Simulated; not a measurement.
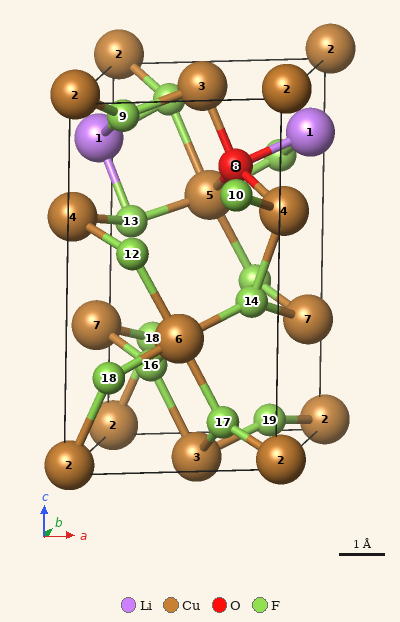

The structure (ball-and-stick view of the cell of the calculation, seen slightly off an axis; atoms are numbered from 1 in the order of the input).

## Field-gradient calculation, with input and output: LiCu₆OF₁₁ (part 1 of 2)

The run: field-gradient calculation of LiCu₆OF₁₁ (P1, 19 atoms in the cell). Method and program: DFT, PBE, plane-wave PAW, default files, scalar-relativistic, spin-polarised.

The structure derives from a Materials Project entry. It belongs to a series of runs on one base structure; here: denser k-mesh and wider smearing, since the run found no gap. Figures and captions count atoms from 1; the log counts them from 0 in places.

The input
```yaml
crystal:
  lattice:
    - [4.8293886999, 0.0, 0.0]
    - [0.2458380047, 5.4103554764, 0.0]
    - [0.4602306311, 0.7032849895, 8.3641637103]
  atoms:
    - { symbol: Li, position: [0.003055, 0.669075, 0.83692] }
    - { symbol: Cu, position: [0.0178, 0.03271, 0.022653], spin: 1.0 }
    - { symbol: Cu, position: [0.522675, 0.502934, 0.986833], spin: 1.0 }
    - { symbol: Cu, position: [0.960022, 0.296938, 0.665392], spin: 1.0 }
    - { symbol: Cu, position: [0.506495, 0.786146, 0.662762], spin: 1.0 }
    - { symbol: Cu, position: [0.498829, 0.170073, 0.341716], spin: 1.0 }
    - { symbol: Cu, position: [0.006444, 0.665644, 0.332258], spin: 1.0 }
    - { symbol: O, position: [0.685096, 0.504582, 0.768778] }
    - { symbol: F, position: [0.184118, 0.334201, 0.930575] }
    - { symbol: F, position: [0.796149, 0.990352, 0.743245] }
    - { symbol: F, position: [0.298775, 0.833893, 0.918392] }
    - { symbol: F, position: [0.287287, 0.096289, 0.581264] }
    - { symbol: F, position: [0.177549, 0.596139, 0.617436] }
    - { symbol: F, position: [0.796626, 0.380492, 0.414703] }
    - { symbol: F, position: [0.71046, 0.870552, 0.419525] }
    - { symbol: F, position: [0.30767, 0.46699, 0.241193] }
    - { symbol: F, position: [0.705856, 0.203701, 0.109333] }
    - { symbol: F, position: [0.213571, 0.955749, 0.262953] }
    - { symbol: F, position: [0.821523, 0.71854, 0.058132] }
magnetization:
  spin_polarized: true
kpoints:
  mp_grid: { grid: [7, 6, 4] }
scf:
  occupations: { method: fermi_dirac, width: 0.05 }
hamiltonian:
  xc: pbe
  pseudopotentials: { kind: paw }
output:
  forces: true
  stress: true
  populations: true
  efg:
    quadrupole_moments_barn: { Li: -0.0401, Cu: -0.22, O: -0.02558 }
    contact_densities: true
```

Launch command:
```bash
dft run input.yaml --threads 2 --pin off --max-ram 5120MiB --backend cpu --events-out ev --progress --plain --runs-dir out
```

The program's output
```
Engine: dft, aarch64-unknown-linux-gnu
Pseudopotentials: kind: paw
Pseudopotential: Li, paw, valence charge 3, recommended cutoff 420 eV (normal), Li.paw
Pseudopotential: Cu, paw, valence charge 19, recommended cutoff 420 eV (normal), Cu.paw
Pseudopotential: O, paw, valence charge 6, recommended cutoff 420 eV (normal), O.paw
Pseudopotential: F, paw, valence charge 7, recommended cutoff 420 eV (normal), F.paw
Functional definition: PBE
  parameter kappa = 0.804
  parameter beta = 0.06672455060314922
  exchange = pbe_x(kappa = kappa, mu = beta*pi^2/3)
  correlation = pbe_c(beta = beta)
Crystal: 19 atoms, lattice volume = 218.545 Å³
Basis set: ecut = 420 eV, 4257 PW (Γ), exchange–correlation on 72×80×120 points (8 copies of the dense FFT grid, shifted against one another)
Bands: 124, of which v1, the nominal top of the filled ones, is band 100 counted from 1 (99 counted from 0)
Symmetry: 1 space group operations
Space group: P1 (ITA 1), of the structure as read, at distance tolerance 6.0e-5 Å
Magnetic group: BNS 1.1 (UNI 1), of the structure as read, at distance tolerance 6.0e-5 Å
k-points: 86 of 168 (time reversal used)
Non-local potential: Li, projectors of the file, l = 0: 3, l = 1: 2, l = 2: 1
Non-local potential: Cu, projectors of the file, l = 0: 3, l = 1: 2, l = 2: 3, l = 3: 1
Non-local potential: O, projectors of the file, l = 0: 2, l = 1: 2, l = 2: 1
Non-local potential: F, projectors of the file, l = 0: 2, l = 1: 2, l = 2: 1
PAW form: soft (Blöchl's): semilocal exchange-correlation on the pseudo side does not see the compensation charge
PAW one-centre angular grid: Li, 110 points (default); XC on 64 Gauss nodes
PAW one-centre angular grid: Cu, 590 points (default); XC on 64 Gauss nodes
PAW one-centre angular grid: O, 110 points (default); XC on 64 Gauss nodes
PAW one-centre angular grid: F, 110 points (default); XC on 64 Gauss nodes
Initial density: superposition of atomic densities (chi_scale 0.1, normalization cell, long waves kept (reshape's long-wave potential 0.79 eV rms))
Starting moments: Σ|m| = 6 μB on 6 of 19 sites
Initial wavefunctions: pseudopotential atomic-orbital guess
Functional: x = pbe(κ = 0.804, μ = 0.2195149727645171), c = pbe(β = 0.06672455060314922)
SCF iter   1: F=—  HF=-49449.196589 eV  |F-HF|=—  |Δ(HF+E_count)|=         —  Δρ=2.27e-1 (↑1.20e-1 ↓2.27e-1)  dr2=2.60e2  dr2_m=1.25e1  M=0.496 μB ∫|m|=0.658 μB  β_m=0.30  ethr=3.10e-3  ⟨swp⟩=5.5  Hψ=79578  notcnv=0  defer=834
preconditioner: auto → Kerker (q_TF=auto, 2.688 Å⁻¹)  [metal: Δε(μ)=0.002 eV  Ē_g=15.709 eV  σ=0.050 eV  W_gap=0.01  n_scr=70 (ndim 8)  ℏωp=30.8 eV  f_vac=0.113  D(μ)=13.95/eV (n_scr^D=142)]
spin=Collinear: Kerker preconditioning applied to the charge; magnetization (m = ρ↑ − ρ↓) channel mixes plain (no charge-response kernel on spin).
SCF iter   2: F=—  HF=-49417.612347 eV  |F-HF|=—  |Δ(HF+E_count)|=    3.16e1  Δρ=9.64e-2 (↑6.86e-2 ↓9.64e-2)  dr2=6.30e1  dr2_m=3.64e0  M=1.951 μB ∫|m|=2.059 μB  β_m=0.30  ethr=3.10e-3  ⟨swp⟩=3.4  Hψ=45921  notcnv=0  defer=2628
SCF iter   3: F=—  HF=-49414.386871 eV  |F-HF|=—  |Δ(HF+E_count)|=    3.23e0  Δρ=8.86e-2 (↑5.57e-2 ↓8.86e-2)  dr2=2.68e1  dr2_m=2.17e0  M=1.897 μB ∫|m|=1.960 μB  β_m=0.30  ethr=3.10e-3  ⟨swp⟩=2.4  Hψ=43444  notcnv=0  defer=2618
SCF iter   4: F=—  HF=-49412.401437 eV  |F-HF|=—  |Δ(HF+E_count)|=    1.99e0  Δρ=6.94e-2 (↑4.37e-2 ↓6.94e-2)  dr2=3.95e1  dr2_m=1.17e0  M=2.003 μB ∫|m|=2.072 μB  β_m=0.30  ethr=3.10e-3  ⟨swp⟩=2.6  Hψ=42607  notcnv=0  defer=2609
SCF iter   5: F=—  HF=-49411.004760 eV  |F-HF|=—  |Δ(HF+E_count)|=    1.40e0  Δρ=3.66e-2 (↑3.07e-2 ↓3.66e-2)  dr2=7.24e0  dr2_m=4.57e-1  M=1.901 μB ∫|m|=1.947 μB  β_m=0.30  ethr=3.10e-3  ⟨swp⟩=3.0  Hψ=26677  notcnv=0  defer=2609
SCF iter   6: F=—  HF=-49411.562912 eV  |F-HF|=—  |Δ(HF+E_count)|=   5.58e-1  Δρ=6.34e-2 (↑3.46e-2 ↓6.34e-2)  dr2=1.93e1  dr2_m=8.53e-1  M=2.540 μB ∫|m|=2.581 μB  β_m=0.30  ethr=3.10e-3  ⟨swp⟩=2.0  Hψ=30742  notcnv=0  defer=2627
SCF iter   7: F=—  HF=-49411.229567 eV  |F-HF|=—  |Δ(HF+E_count)|=   3.33e-1  Δρ=6.33e-2 (↑2.61e-2 ↓6.33e-2)  dr2=1.82e1  dr2_m=1.01e0  M=2.661 μB ∫|m|=2.705 μB  β_m=0.30  ethr=3.10e-3  ⟨swp⟩=2.1  Hψ=24870  notcnv=0  defer=2627
SCF iter   8: F=—  HF=-49410.812066 eV  |F-HF|=—  |Δ(HF+E_count)|=   4.18e-1  Δρ=2.71e-2 (↑2.18e-2 ↓2.71e-2)  dr2=7.35e0  dr2_m=8.33e-2  M=2.821 μB ∫|m|=2.862 μB  β_m=0.30  ethr=3.10e-3  ⟨swp⟩=2.0  Hψ=25220  notcnv=0  defer=2627
SCF iter   9: F=—  HF=-49410.548762 eV  |F-HF|=—  |Δ(HF+E_count)|=   2.63e-1  Δρ=2.40e-2 (↑1.82e-2 ↓2.40e-2)  dr2=2.78e0  dr2_m=1.54e-1  M=2.889 μB ∫|m|=2.939 μB  β_m=0.30  ethr=3.10e-3  ⟨swp⟩=2.3  Hψ=19871  notcnv=0  defer=2627
SCF iter  10: F=—  HF=-49410.577470 eV  |F-HF|=—  |Δ(HF+E_count)|=   2.87e-2  Δρ=4.53e-2 (↑1.60e-2 ↓4.53e-2)  dr2=5.83e0  dr2_m=7.43e-1  M=2.368 μB ∫|m|=2.441 μB  β_m=0.30  ethr=1.39e-3  ⟨swp⟩=2.0  Hψ=25643  notcnv=0  defer=2641
SCF iter  11: F=—  HF=-49410.419503 eV  |F-HF|=—  |Δ(HF+E_count)|=   1.58e-1  Δρ=1.65e-2 (↑7.86e-3 ↓1.65e-2)  dr2=1.20e0  dr2_m=1.30e-1  M=2.947 μB ∫|m|=3.001 μB  β_m=0.30  ethr=1.39e-3  ⟨swp⟩=2.2  Hψ=23361  notcnv=0  defer=2641
SCF iter  12: F=—  HF=-49410.407067 eV  |F-HF|=—  |Δ(HF+E_count)|=   1.24e-2  Δρ=9.05e-3 (↑7.37e-3 ↓9.05e-3)  dr2=2.05e-1  dr2_m=1.05e-1  M=3.044 μB ∫|m|=3.106 μB  β_m=0.30  ethr=5.98e-4  ⟨swp⟩=1.8  Hψ=24399  notcnv=0  defer=2640
SCF iter  13: F=—  HF=-49410.487014 eV  |F-HF|=—  |Δ(HF+E_count)|=   7.99e-2  Δρ=1.17e-2 (↑1.17e-2 ↓1.05e-2)  dr2=6.36e-1  dr2_m=1.06e-1  M=3.200 μB ∫|m|=3.266 μB  β_m=0.30  ethr=1.03e-4  ⟨swp⟩=2.1  Hψ=25311  notcnv=0  defer=2643
SCF iter  14: F=—  HF=-49410.482730 eV  |F-HF|=—  |Δ(HF+E_count)|=   4.28e-3  Δρ=1.09e-2 (↑7.14e-3 ↓1.09e-2)  dr2=2.94e-1  dr2_m=1.14e-1  M=3.306 μB ∫|m|=3.380 μB  β_m=0.30  ethr=1.03e-4  ⟨swp⟩=2.1  Hψ=25116  notcnv=0  defer=2643
SCF iter  15: F=—  HF=-49410.496964 eV  |F-HF|=—  |Δ(HF+E_count)|=   1.42e-2  Δρ=7.62e-3 (↑6.82e-3 ↓7.62e-3)  dr2=7.36e-2  dr2_m=9.32e-2  M=3.376 μB ∫|m|=3.467 μB  β_m=0.30  ethr=1.03e-4  ⟨swp⟩=2.1  Hψ=20604  notcnv=0  defer=2642
Mixer restart at iter 15: flushing history
spin-set hold released at iteration 15 (site moments' squared step at or under half its running peak, from the soft ceiling on): the magnetisation degrees of freedom join the quasi-Newton model from the next iteration; the mixer history was flushed
SCF iter  16: F=—  HF=-49410.511462 eV  |F-HF|=—  |Δ(HF+E_count)|=   1.45e-2  Δρ=8.07e-3 (↑8.07e-3 ↓6.49e-3)  dr2=8.90e-2  dr2_m=8.62e-2  M=3.426 μB ∫|m|=3.547 μB  β_m=0.65  ethr=3.68e-5  ⟨swp⟩=1.5  Hψ=22062  notcnv=0  defer=2642
SCF iter  17: F=—  HF=-49410.600503 eV  |F-HF|=—  |Δ(HF+E_count)|=   8.90e-2  Δρ=2.28e-2 (↑1.02e-2 ↓2.28e-2)  dr2=2.11e0  dr2_m=1.27e-1  M=3.633 μB ∫|m|=3.823 μB  β_m=0.27  ethr=3.68e-5  ⟨swp⟩=2.1  Hψ=38994  notcnv=0  defer=2641  recentre
SCF iter  18: F=—  HF=-49410.556292 eV  |F-HF|=—  |Δ(HF+E_count)|=   4.42e-2  Δρ=1.44e-2 (↑7.51e-3 ↓1.44e-2)  dr2=6.49e-1  dr2_m=1.26e-1  M=3.629 μB ∫|m|=3.859 μB  β_m=0.03  ethr=3.68e-5  ⟨swp⟩=2.1  Hψ=38474  notcnv=0  defer=2641
SCF iter  19: F=—  HF=-49410.547036 eV  |F-HF|=—  |Δ(HF+E_count)|=   9.26e-3  Δρ=6.29e-3 (↑5.50e-3 ↓6.29e-3)  dr2=4.55e-2  dr2_m=6.25e-2  M=3.632 μB ∫|m|=3.935 μB  β_m=0.16  ethr=3.68e-5  ⟨swp⟩=2.0  Hψ=25198  notcnv=0  defer=2644
SCF iter  20: F=—  HF=-49410.576330 eV  |F-HF|=—  |Δ(HF+E_count)|=   2.93e-2  Δρ=5.56e-3 (↑5.56e-3 ↓4.81e-3)  dr2=3.17e-2  dr2_m=4.76e-2  M=3.790 μB ∫|m|=4.361 μB  β_m=0.62  ethr=2.28e-5  ⟨swp⟩=2.0  Hψ=30246  notcnv=0  defer=2644
SCF iter  21: F=—  HF=-49410.587848 eV  |F-HF|=—  |Δ(HF+E_count)|=   1.15e-2  Δρ=7.95e-3 (↑4.67e-3 ↓7.95e-3)  dr2=5.51e-2  dr2_m=7.14e-2  M=3.798 μB ∫|m|=4.488 μB  β_m=0.81  ethr=1.58e-5  ⟨swp⟩=2.0  Hψ=23309  notcnv=0  defer=2644
SCF iter  22: F=—  HF=-49410.652464 eV  |F-HF|=—  |Δ(HF+E_count)|=   6.46e-2  Δρ=1.79e-2 (↑4.28e-3 ↓1.79e-2)  dr2=7.04e-1  dr2_m=1.43e-1  M=3.942 μB ∫|m|=4.809 μB  β_m=0.22  ethr=1.58e-5  ⟨swp⟩=2.0  Hψ=37707  notcnv=0  defer=2643  recentre
SCF iter  23: F=—  HF=-49410.607280 eV  |F-HF|=—  |Δ(HF+E_count)|=   4.52e-2  Δρ=8.23e-3 (↑4.47e-3 ↓8.23e-3)  dr2=7.17e-2  dr2_m=7.00e-2  M=3.918 μB ∫|m|=4.750 μB  β_m=0.95  ethr=1.58e-5  ⟨swp⟩=2.0  Hψ=40490  notcnv=0  defer=2643
SCF iter  24: F=—  HF=-49410.688513 eV  |F-HF|=—  |Δ(HF+E_count)|=   8.12e-2  Δρ=1.61e-2 (↑6.49e-3 ↓1.61e-2)  dr2=8.85e-1  dr2_m=6.93e-2  M=4.000 μB ∫|m|=5.031 μB  β_m=0.84  ethr=1.58e-5  ⟨swp⟩=2.1  Hψ=39076  notcnv=0  defer=2643  recentre
SCF iter  25: F=—  HF=-49410.805650 eV  |F-HF|=—  |Δ(HF+E_count)|=   1.17e-1  Δρ=3.56e-2 (↑5.98e-3 ↓3.56e-2)  dr2=2.73e0  dr2_m=5.22e-1  M=3.817 μB ∫|m|=4.758 μB  β_m=0.45  ethr=1.58e-5  ⟨swp⟩=2.9  Hψ=42213  notcnv=0  defer=2643
SCF iter  26: F=—  HF=-49410.607855 eV  |F-HF|=—  |Δ(HF+E_count)|=   1.98e-1  Δρ=6.62e-3 (↑6.31e-3 ↓6.62e-3)  dr2=4.03e-2  dr2_m=7.21e-2  M=3.994 μB ∫|m|=5.225 μB  β_m=0.39  ethr=1.58e-5  ⟨swp⟩=2.4  Hψ=40773  notcnv=0  defer=2644
SCF iter  27: F=—  HF=-49410.625769 eV  |F-HF|=—  |Δ(HF+E_count)|=   1.79e-2  Δρ=4.89e-3 (↑1.01e-3 ↓4.89e-3)  dr2=3.92e-2  dr2_m=1.52e-2  M=3.983 μB ∫|m|=5.027 μB  β_m=0.58  ethr=1.58e-5  ⟨swp⟩=2.0  Hψ=35178  notcnv=0  defer=2644
SCF iter  28: F=—  HF=-49410.624653 eV  |F-HF|=—  |Δ(HF+E_count)|=   1.12e-3  Δρ=2.69e-3 (↑1.66e-3 ↓2.69e-3)  dr2=3.98e-3  dr2_m=8.64e-3  M=3.986 μB ∫|m|=5.094 μB  β_m=0.79  ethr=1.58e-5  ⟨swp⟩=1.2  Hψ=18715  notcnv=0  defer=2644
SCF iter  29: F=—  HF=-49410.629911 eV  |F-HF|=—  |Δ(HF+E_count)|=   5.26e-3  Δρ=5.44e-3 (↑1.02e-3 ↓5.44e-3)  dr2=8.16e-2  dr2_m=1.11e-2  M=3.977 μB ∫|m|=5.052 μB  β_m=0.60  ethr=1.99e-6  ⟨swp⟩=2.0  Hψ=36355  notcnv=0  defer=2644  recentre
SCF iter  30: F=—  HF=-49410.626030 eV  |F-HF|=—  |Δ(HF+E_count)|=   3.88e-3  Δρ=1.00e-3 (↑9.04e-4 ↓1.00e-3)  dr2=2.53e-3  dr2_m=1.12e-3  M=3.984 μB ∫|m|=5.099 μB  β_m=0.50  ethr=1.99e-6  ⟨swp⟩=2.0  Hψ=36268  notcnv=0  defer=2644
SCF iter  31: F=—  HF=-49410.626173 eV  |F-HF|=—  |Δ(HF+E_count)|=   1.43e-4  Δρ=4.01e-4 (↑3.00e-4 ↓4.01e-4)  dr2=1.12e-3  dr2_m=5.52e-5  M=3.981 μB ∫|m|=5.076 μB  β_m=0.49  ethr=1.27e-6  ⟨swp⟩=2.0  Hψ=23566  notcnv=0  defer=2644
SCF iter  32: F=—  HF=-49410.626141 eV  |F-HF|=—  |Δ(HF+E_count)|=   3.23e-5  Δρ=4.95e-4 (↑1.31e-4 ↓4.95e-4)  dr2=7.32e-4  dr2_m=1.19e-4  M=3.982 μB ∫|m|=5.079 μB  β_m=0.53  ethr=5.60e-7  ⟨swp⟩=1.5  Hψ=19607  notcnv=0  defer=2644
SCF iter  33: F=—  HF=-49410.626124 eV  |F-HF|=—  |Δ(HF+E_count)|=   1.68e-5  Δρ=2.44e-4 (↑6.58e-5 ↓2.44e-4)  dr2=2.99e-4  dr2_m=2.79e-5  M=3.982 μB ∫|m|=5.080 μB  β_m=0.58  ethr=3.66e-7  ⟨swp⟩=1.0  Hψ=18824  notcnv=0  defer=2644
SCF iter  34: F=—  HF=-49410.626139 eV  |F-HF|=—  |Δ(HF+E_count)|=   1.49e-5  Δρ=3.11e-4 (↑1.31e-4 ↓3.11e-4)  dr2=4.75e-4  dr2_m=3.29e-5  M=3.982 μB ∫|m|=5.080 μB  β_m=0.41  ethr=1.50e-7  ⟨swp⟩=2.0  Hψ=22425  notcnv=0  defer=2644
SCF iter  35: F=—  HF=-49410.626115 eV  |F-HF|=—  |Δ(HF+E_count)|=   2.36e-5  Δρ=1.92e-4 (↑6.29e-5 ↓1.92e-4)  dr2=1.50e-4  dr2_m=1.54e-5  M=3.982 μB ∫|m|=5.080 μB  β_m=0.31  ethr=1.50e-7  ⟨swp⟩=2.0  Hψ=21867  notcnv=0  defer=2644
SCF iter  36: F=—  HF=-49410.626104 eV  |F-HF|=—  |Δ(HF+E_count)|=   1.13e-5  Δρ=1.58e-4 (↑4.30e-5 ↓1.58e-4)  dr2=1.11e-4  dr2_m=1.24e-5  M=3.982 μB ∫|m|=5.079 μB  β_m=0.27  ethr=7.52e-8  ⟨swp⟩=2.0  Hψ=22093  notcnv=0  defer=2644
SCF iter  37: F=—  HF=-49410.626100 eV  |F-HF|=—  |Δ(HF+E_count)|=   3.63e-6  Δρ=1.31e-4 (↑3.25e-5 ↓1.31e-4)  dr2=7.88e-5  dr2_m=9.10e-6  M=3.982 μB ∫|m|=5.079 μB  β_m=0.41  ethr=5.57e-8  ⟨swp⟩=1.0  Hψ=18854  notcnv=0  defer=2644
SCF iter  38: F=—  HF=-49410.625994 eV  |F-HF|=—  |Δ(HF+E_count)|=   1.07e-4  Δρ=1.39e-4 (↑3.36e-5 ↓1.39e-4)  dr2=7.67e-5  dr2_m=7.52e-6  M=3.982 μB ∫|m|=5.079 μB  β_m=0.31  ethr=3.94e-8  ⟨swp⟩=1.4  Hψ=18938  notcnv=0  defer=2644
SCF iter  39: F=—  HF=-49410.625989 eV  |F-HF|=—  |Δ(HF+E_count)|=   4.79e-6  Δρ=4.96e-5 (↑1.62e-5 ↓4.96e-5)  dr2=9.52e-6  dr2_m=1.24e-6  M=3.982 μB ∫|m|=5.079 μB  β_m=0.43  ethr=3.83e-8  ⟨swp⟩=1.0  Hψ=18791  notcnv=0  defer=2644
SCF iter  40: F=—  HF=-49410.625990 eV  |F-HF|=—  |Δ(HF+E_count)|=   1.28e-6  Δρ=1.66e-4 (↑2.14e-5 ↓1.66e-4)  dr2=5.52e-5  dr2_m=1.39e-5  M=3.982 μB ∫|m|=5.078 μB  β_m=0.43  ethr=4.76e-9  ⟨swp⟩=2.0  Hψ=23424  notcnv=0  defer=2644
SCF iter  41: F=—  HF=-49410.625989 eV  |F-HF|=—  |Δ(HF+E_count)|=   1.18e-6  Δρ=3.10e-5 (↑1.60e-5 ↓3.10e-5)  dr2=3.77e-6  dr2_m=2.97e-7  M=3.982 μB ∫|m|=5.078 μB  β_m=0.38  ethr=4.76e-9  ⟨swp⟩=2.0  Hψ=23248  notcnv=0  defer=2644
SCF iter  42: F=—  HF=-49410.625989 eV  |F-HF|=—  |Δ(HF+E_count)|=   2.41e-8  Δρ=4.96e-5 (↑6.77e-6 ↓4.96e-5)  dr2=4.93e-6  dr2_m=1.27e-6  M=3.982 μB ∫|m|=5.078 μB  β_m=0.35  ethr=1.88e-9  ⟨swp⟩=2.0  Hψ=22908  notcnv=0  defer=2644
SCF iter  43: F=—  HF=-49410.625989 eV  |F-HF|=—  |Δ(HF+E_count)|=   1.08e-8  Δρ=5.45e-5 (↑5.30e-6 ↓5.45e-5)  dr2=6.70e-6  dr2_m=1.45e-6  M=3.982 μB ∫|m|=5.078 μB  β_m=0.35  ethr=1.88e-9  ⟨swp⟩=1.0  Hψ=18720  notcnv=0  defer=2644
SCF iter  44: F=—  HF=-49410.625989 eV  |F-HF|=—  |Δ(HF+E_count)|=   1.48e-7  Δρ=2.28e-5 (↑3.28e-6 ↓2.28e-5)  dr2=1.40e-6  dr2_m=2.50e-7  M=3.982 μB ∫|m|=5.078 μB  β_m=0.38  ethr=1.88e-9  ⟨swp⟩=1.0  Hψ=18684  notcnv=0  defer=2644
SCF iter  45: F=—  HF=-49410.625989 eV  |F-HF|=—  |Δ(HF+E_count)|=   2.52e-8  Δρ=1.40e-5 (↑2.62e-6 ↓1.40e-5)  dr2=4.19e-7  dr2_m=1.03e-7  M=3.982 μB ∫|m|=5.078 μB  β_m=0.41  ethr=7.02e-10  ⟨swp⟩=1.0  Hψ=18715  notcnv=0  defer=2644
SCF iter  46: F=—  HF=-49410.625989 eV  |F-HF|=—  |Δ(HF+E_count)|=   1.12e-8  Δρ=7.60e-6 (↑4.56e-6 ↓7.60e-6)  dr2=2.12e-7  dr2_m=1.87e-8  M=3.982 μB ∫|m|=5.078 μB  β_m=0.33  ethr=2.10e-10  ⟨swp⟩=1.0  Hψ=18687  notcnv=0  defer=2644
SCF iter  47: F=-49410.625989 eV  HF=-49410.625989 eV  |F-HF|=3.04e-8  |Δ(HF+E_count)|=   1.15e-8  Δρ=2.95e-6 (↑1.18e-6 ↓2.95e-6)  dr2=4.50e-8  dr2_m=3.46e-9  M=3.982 μB ∫|m|=5.078 μB  ethr=5.00e-11  ⟨swp⟩=9.2  Hψ=98930  notcnv=0
SCF 1 converged in 47 iterations: F = -49410.625989 eV  dr2 = 4.50e-8
  greatest PAW one-centre occupation: 1.000 electrons in one spin orbital (limit 2), on the Cu atom at site 5 (counted from 0), in its partial waves of l = 0
```

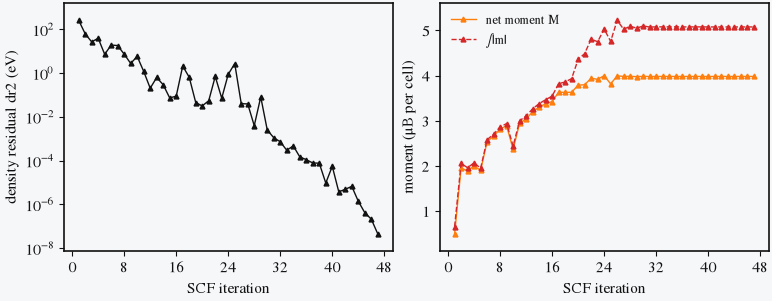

Convergence of the self-consistent field: density residual dr2 and magnetic moment against the SCF iteration. The residual falls unevenly and jumps up by a factor of two or more 9 times on the way down. The net moment goes from 0.5 to 4.0 μB per cell.

```
SCF converged after 47 iterations
Magnetization: 3.9817 μB (101.9909 up, 98.0091 down)
Absolute magnetization: 5.0676 μB (∫|ρ↑−ρ↓|, with the PAW one-centre terms)
Spin contamination: 0.4565 ħ² per cell (⟨S²⟩ above its minimum at these occupations)
Per-site moments (μB) at R_I (Å): [(-0.000625765481178225, 0.7863003117186556), (0.64821550021968, 0.7747308091353571), (0.6420587658093453, 0.8057748180367149), (-0.38833201520327626, 0.7920938549024159), (0.555079472858608, 0.7820622738850823), (0.7086678578487294, 0.8087479641819131), (0.6681638944442538, 0.7928466422497435), (0.18851708837046133, 0.7820622738850823), (0.09461050685248784, 0.7981581685352345), (0.002840090369503979, 0.7920938549024159), (0.08009330156551113, 0.7863003117186556), (0.013516638993988781, 0.8283937952904654), (0.008271224500906001, 0.8133381900339738), (0.1064006712944639, 0.8012590085366754), (0.11355006948536481, 0.7928466422497435), (0.12207028270636394, 0.7974778474021009), (0.11594457587443542, 0.7747308091353571), (0.11342886879161579, 0.7966663278755626), (0.09330753671081547, 0.8157461003283504)]
Free energy (F): -49410.625989 eV
Harris-Foulkes:  -49410.625989 eV  (|F-HF|=3.04e-8)
```

Time and hardware: the run behind this (19 atoms in its input) took 18 min (wall time) on 2 threads of Arm Neoverse V2, with a peak memory of 2.8 GiB. The host was shared, so the time is rough. The program was a development build.
